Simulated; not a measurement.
**B8N7 (charge +3): single-point calculation**

B8N7 (defect cell, 15 atoms in the cell, total charge +3), computed with DFT PBE, scalar-relativistic, plane waves, PAW, PAW set soft_1, no spin polarisation.

The structure derives from a Materials Project entry. Figures and captions count atoms from 1; the log counts them from 0 in places.

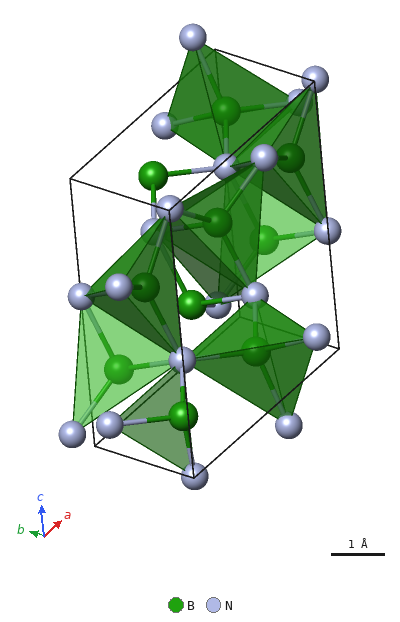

Figure 1. The input geometry (polyhedral view of the cell of the calculation, seen slightly off an axis; polyhedra are completed across the faces of the cell).

## Input file
```yaml
crystal:
  lattice:
    - [0.0, 0.0, -5.0982823342]
    - [4.4227374162, 0.0, -2.5491411671]
    - [0.0, -4.4227374162, -2.5491411671]
  atoms:
    - { symbol: B, position: [0.5757144903, 0.1742855097, 0.1742855097] }
    - { symbol: B, position: [0.0757144903, 0.1742855097, 0.1742855097] }
    - { symbol: B, position: [0.5, 0.3257144903, 0.6742855097] }
    - { symbol: B, position: [0.0, 0.3257144903, 0.6742855097] }
    - { symbol: B, position: [0.5, 0.6742855097, 0.3257144903] }
    - { symbol: B, position: [0.0, 0.6742855097, 0.3257144903] }
    - { symbol: B, position: [0.9242855097, 0.8257144903, 0.8257144903] }
    - { symbol: B, position: [0.4242855097, 0.8257144903, 0.8257144903] }
    - { symbol: "N", position: [0.75, 0.8126165678, 0.1873834322] }
    - { symbol: "N", position: [0.6873834322, 0.3126165678, 0.3126165678] }
    - { symbol: "N", position: [0.1873834322, 0.3126165678, 0.3126165678] }
    - { symbol: "N", position: [0.3126165678, 0.6873834322, 0.6873834322] }
    - { symbol: "N", position: [0.8126165678, 0.6873834322, 0.6873834322] }
    - { symbol: "N", position: [0.1700600539, 0.2673233782, 0.8925565139] }
    - { symbol: "N", position: [0.75, 0.1873834322, 0.8126165678] }
total_charge: 3
basis:
  ecutwfc: 420
kpoints:
  mp_grid: { grid: [6, 6, 6] }
hamiltonian:
  xc: pbe
  pseudopotentials: { kind: paw, paw: { folder: soft_1 } }
scf:
  occupations: { method: gaussian, width: 0.05 }
output:
  forces: true
  stress: true
  eigenvalues: true
  write_density: true
  write_potential: true
  elf: true
  volumetric_format: npy
```

Hardware: 4 threads of AMD EPYC (Zen 3), 32 GiB of memory available, shared host.

Command:
```bash
dft run input.yaml --threads 4 --pin off --max-ram 8192MiB --backend cpu --events-out ev --progress --plain --runs-dir out
```

## Output
```
Engine: dft, x86_64-unknown-linux-gnu
Pseudopotentials: kind: paw
Pseudopotential: B, paw, valence charge 3, recommended cutoff 420 eV (normal), [file]
Pseudopotential: N, paw, valence charge 5, recommended cutoff 420 eV (normal), [file]
Functional definition: PBE
  parameter kappa = 0.804
  parameter beta = 0.06672455060314922
  exchange = pbe_x(kappa = kappa, mu = beta*pi^2/3)
  correlation = pbe_c(beta = beta)
Crystal: 15 atoms, lattice volume = 99.725 Å³
Basis set: ecut = 420 eV, 1945 PW (Γ), exchange–correlation on 72×72×72 points (8 copies of the dense FFT grid, shifted against one another)
Bands: 43, of which v1, the nominal top of the filled ones, is band 28 counted from 1 (27 counted from 0)
Symmetry: 2 space group operations
Space group: Cm (ITA 8), of the structure as read, at distance tolerance 4.6e-5 Å
k-points: 68 of 216 (time reversal used)
Non-local potential: B, projectors of the file, l = 0: 2, l = 1: 2, l = 2: 1
Non-local potential: N, projectors of the file, l = 0: 2, l = 1: 2, l = 2: 1
PAW form: soft (Blöchl's): semilocal exchange-correlation on the pseudo side does not see the compensation charge
PAW one-centre angular grid: B, 110 points (default); XC on 64 Gauss nodes
PAW one-centre angular grid: N, 110 points (default); XC on 64 Gauss nodes
Initial density: superposition of atomic densities (chi_scale 0.1, normalization cell, long waves kept (reshape's long-wave potential 0.08 eV rms))
Initial wavefunctions: pseudopotential atomic-orbital guess
Functional: x = pbe(κ = 0.804, μ = 0.2195149727645171), c = pbe(β = 0.06672455060314922)
SCF iter   1: F=—  HF=-3987.839293 eV  |F-HF|=—  |Δ(HF+E_count)|=         —  Δρ=2.05e-1  dr2=4.95e1  ethr=3.10e-3  ⟨swp⟩=6.0  Hψ=11765  notcnv=0  defer=389
preconditioner: auto → Resta (q_TF=auto, 2.478 Å⁻¹)  ε∞=3.8  [insulator: Δε(μ)=1.748 eV  Ē_g=16.596 eV  σ=0.050 eV  W_gap=1.00  n_scr=18 (ndim 8)  ℏωp=27.8 eV  f_vac=0.000  D(μ)=0.00/eV (n_scr^D=0)  ε∞_Penn≈3.8]
SCF iter   2: F=—  HF=-3974.211763 eV  |F-HF|=—  |Δ(HF+E_count)|=    1.36e1  Δρ=7.12e-2  dr2=3.56e0  ethr=3.10e-3  ⟨swp⟩=3.4  Hψ=6623  notcnv=0  defer=671
preconditioner: auto → Kerker (q_TF=auto, 2.478 Å⁻¹)  [metal: Δε(μ)=0.009 eV  Ē_g=15.191 eV  σ=0.050 eV  W_gap=0.10  n_scr=18 (ndim 8)  ℏωp=27.8 eV  f_vac=0.000  D(μ)=1.43/eV (n_scr^D=12)]
SCF iter   3: F=—  HF=-3973.536036 eV  |F-HF|=—  |Δ(HF+E_count)|=   6.76e-1  Δρ=3.85e-2  dr2=1.16e0  ethr=3.10e-3  ⟨swp⟩=2.0  Hψ=3279  notcnv=0  defer=671
SCF iter   4: F=—  HF=-3973.274717 eV  |F-HF|=—  |Δ(HF+E_count)|=   2.61e-1  Δρ=6.07e-3  dr2=3.46e-2  ethr=2.07e-3  ⟨swp⟩=3.0  Hψ=4492  notcnv=0  defer=671
SCF iter   5: F=—  HF=-3973.287394 eV  |F-HF|=—  |Δ(HF+E_count)|=   1.27e-2  Δρ=1.19e-3  dr2=1.78e-3  ethr=6.18e-5  ⟨swp⟩=2.2  Hψ=4374  notcnv=0  defer=674
SCF iter   6: F=—  HF=-3973.287916 eV  |F-HF|=—  |Δ(HF+E_count)|=   5.22e-4  Δρ=3.24e-4  dr2=1.72e-4  ethr=3.18e-6  ⟨swp⟩=2.1  Hψ=3838  notcnv=0  defer=674
SCF iter   7: F=—  HF=-3973.287953 eV  |F-HF|=—  |Δ(HF+E_count)|=   3.67e-5  Δρ=1.15e-4  dr2=2.06e-5  ethr=3.07e-7  ⟨swp⟩=2.5  Hψ=4024  notcnv=0  defer=674
SCF iter   8: F=—  HF=-3973.287980 eV  |F-HF|=—  |Δ(HF+E_count)|=   2.69e-5  Δρ=2.71e-5  dr2=9.69e-7  ethr=3.68e-8  ⟨swp⟩=2.3  Hψ=4546  notcnv=0  defer=674
SCF iter   9: F=-3973.287980 eV  HF=-3973.287980 eV  |F-HF|=1.74e-8  |Δ(HF+E_count)|=   3.92e-7  Δρ=6.14e-6  dr2=3.85e-8  ethr=1.79e-10  ⟨swp⟩=18.7  Hψ=25215  notcnv=0
SCF 1 converged in 9 iterations: F = -3973.287980 eV  dr2 = 3.85e-8
  greatest PAW one-centre occupation: 0.818 electrons in one spin orbital (limit 2), on the N atom at site 13 (counted from 0), in its partial waves of l = 0
SCF converged after 9 iterations
Free energy (F): -3973.287980 eV
Harris-Foulkes:  -3973.287980 eV  (|F-HF|=1.74e-8)
Internal energy: -3973.285212 eV  (E = F + TS)
E sigma→0 (E₀):  -3973.286596 eV
Entropy (-TS):   -0.002768 eV (-0.185 meV/atom)
Fermi energy:    8.517658 eV
--- Per-component energies (eV) ---
  E_band       = 88.147902
  E_kinetic    = 1241.403024
  E_local      = -1457.064902  (includes V_loc(G=0)·N_el)
  E_nonlocal   = 301.636044
  E_hartree    = 475.514656
  E_xc         = -642.247037
  E_vxc        = -789.088746  (∫ρ·V_xc dr)
  E_paw        = -1518.796321  (= ΣΔE_a)
  E_vpaw       = -159.774474  (= ΣTr[D̂ρ^β])
  E_aug_tail   = 0.006477  (compensation charges beyond the density's cutoff)
  E_ewald      = -2373.737152
  E_smearing   = -0.002768  (= −TS)
  E_closure    = -0.000000  (closes the sum)
  E_deformation_potential = 55.776495  (in the stress; not in F)
  Σ components = -3973.287980   (vs F -3973.287980, Δ=0.00e0)
--- Forces (eV/Å), atoms counted from 1 ---
  atom   1  B     -0.60694285    -0.42818326     0.00000000
  atom   2  B      2.38361984    -5.20079005     0.00000000
  atom   3  B      0.27005016    -1.37417275    -0.55815546
  atom   4  B      0.27005016    -1.37417275     0.55815546
  atom   5  B     -1.70005498    -1.26915367    -3.83695052
  atom   6  B     -1.70005498    -1.26915367     3.83695052
  atom   7  B      0.37764986    -0.47446969     0.00000000
  atom   8  B     -0.90575335     2.70418390     0.00000000
  atom   9  N      0.33731999     0.19434219     0.00000000
  atom  10  N     -0.31000823    -1.26739475     1.72151415
  atom  11  N     -0.31000823    -1.26739475    -1.72151415
  atom  12  N      2.40972422    -0.46734349    -0.43026718
  atom  13  N      2.40972422    -0.46734349     0.43026718
  atom  14  N     -2.94429953    11.07080009     0.00000000
  atom  15  N      0.01898617     0.89025575     0.00000000
  max |Σ_I F_I| component: 9.61e-6 eV/Å
--- Stress (GPa, compression-positive) ---
       15.399074       3.576620       0.000000
        3.576620      27.309332       0.000000
        0.000000       0.000000      17.183995
  P = ⅓ Tr σ = 19.9641 GPa (199.641 kbar)
--- Band table (eV; the first three rows and the last of 68) ---
  k-point 0: bands = ["-10.0553", "-6.8725", "-6.5815", "-6.3173", "-5.9390", "-5.4119", "-5.2592", "-0.3346", "-0.1892", "-0.0606", "0.6530", "1.2764", "1.3603", "2.3685", "3.2151", "4.2798", "4.4617", "4.4859", "5.4520", "5.6841", "6.0004", "6.5106", "7.1619", "7.1848", "7.3164", "8.2498", "8.4976", "8.7670", "9.3463", "13.6553", "14.7850", "15.0841", "15.1489", "16.1805", "17.1185", "17.2799", "17.3786", "17.5182", "17.9012", "18.2788", "18.4482", "18.9568", "18.9871"]
  k-point 1: bands = ["-9.9213", "-7.2189", "-6.6271", "-6.5414", "-5.8081", "-5.2434", "-5.2273", "-0.4113", "0.0652", "0.1176", "0.8308", "1.5348", "1.6075", "2.1386", "2.9461", "4.0413", "4.2344", "5.1447", "5.2654", "5.6136", "6.1648", "6.5182", "6.9788", "7.1676", "7.1857", "7.9334", "8.4577", "8.6676", "9.0205", "13.4404", "14.7043", "14.9119", "15.0670", "16.4307", "17.2611", "17.4312", "17.5393", "17.8341", "17.9027", "18.3614", "18.6359", "18.9545", "19.3605"]
  k-point 2: bands = ["-9.5280", "-8.0557", "-6.7107", "-6.5700", "-5.6926", "-5.2207", "-5.1323", "-0.1974", "0.2978", "0.6588", "1.0607", "1.4326", "2.1092", "2.4840", "2.9560", "3.1120", "4.3673", "5.0654", "5.2394", "5.7499", "5.8520", "6.3892", "6.8108", "6.8860", "7.3654", "7.5133", "8.1522", "8.4867", "8.8707", "12.4947", "14.4807", "14.6441", "15.3011", "16.7080", "17.4934", "17.7200", "17.9680", "18.0039", "18.4861", "18.8842", "19.0287", "19.1679", "19.3398"]
  k-point 67: bands = ["-8.6985", "-8.2074", "-7.6501", "-7.3077", "-5.4233", "-5.2504", "-4.9879", "0.3787", "0.7450", "1.0538", "1.2772", "2.0021", "2.6003", "2.7748", "3.4053", "3.5681", "4.1550", "4.2951", "4.8555", "5.1730", "5.7008", "5.8708", "6.3599", "6.7362", "7.1208", "7.3727", "7.6439", "7.7989", "9.1858", "12.1844", "13.0295", "14.0191", "14.8927", "16.9345", "17.6288", "17.9718", "18.3061", "18.6175", "18.8531", "19.3395", "19.5033", "19.9033", "20.1908"]
```

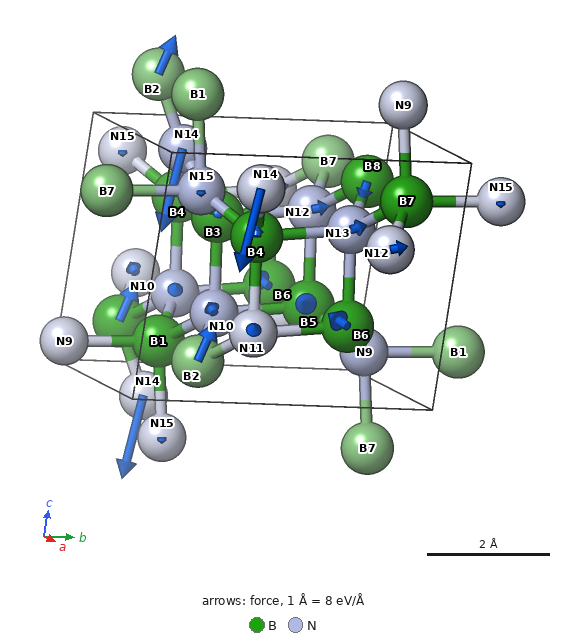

Figure 2. Forces on the atoms as blue arrows (ball-and-stick view of the cell of the calculation, seen slightly off an axis; neighbours outside the cell are drawn fainter; atoms are numbered from 1 in the order of the input); the smallest are left out. The largest act on N14 (11.46 eV/Å); B2 (5.72 eV/Å); B5, B6 (4.38 eV/Å). The geometry is not a stationary point of this energy.

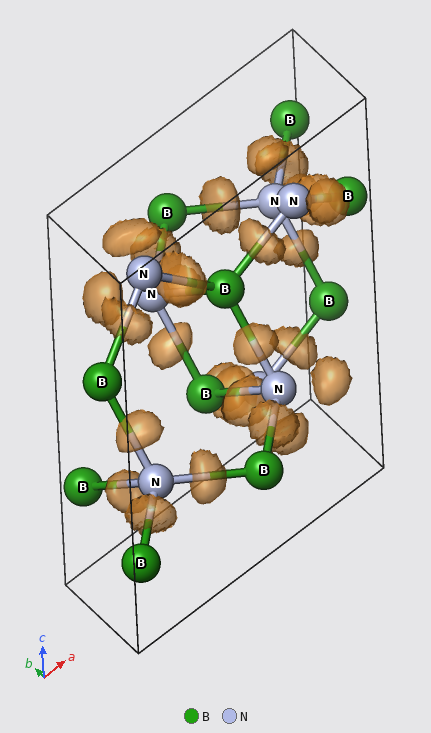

Figure 3. Isosurface of the electron localisation function at 0.85 (orange), seen slightly off an axis. Only the valence region is drawn (cores and ρ < 0.01 e/Å³ removed). Sticks mark near contacts. The outline is the calculation cell. Profiles from the grid: B–N (1.31 Å): the ELF peaks at about 0.95 between the atoms (inside overlapping PAW spheres, so only a guide), which marks a shared but strongly polarised pair. In a PAW calculation such maps are meaningful between the atoms, not at the nuclei.

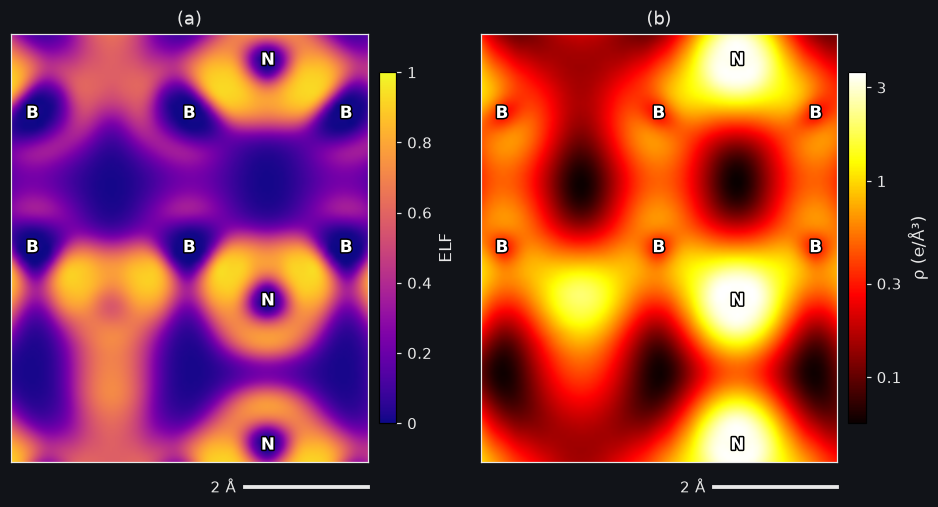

Figure 4. (a) electron localisation function; (b) valence charge density (pseudo) on the (011) plane of the calculation cell. The section cuts through B and N sites. Away from the nuclei the density in this plane falls to 0.06 e/Å³ at its lowest.

## Summary

```tsv
quantity	value
outcome	converged
electrons treated	56
free energy	−3973.2880 eV
Fermi energy	8.518 eV
gap on the k-point mesh	none (metallic)
pressure	19.96 GPa
largest force (length of the vector)	11.456 eV/Å
wall time	16 s (CPU time 60 s)
peak memory	0.53 GiB
```
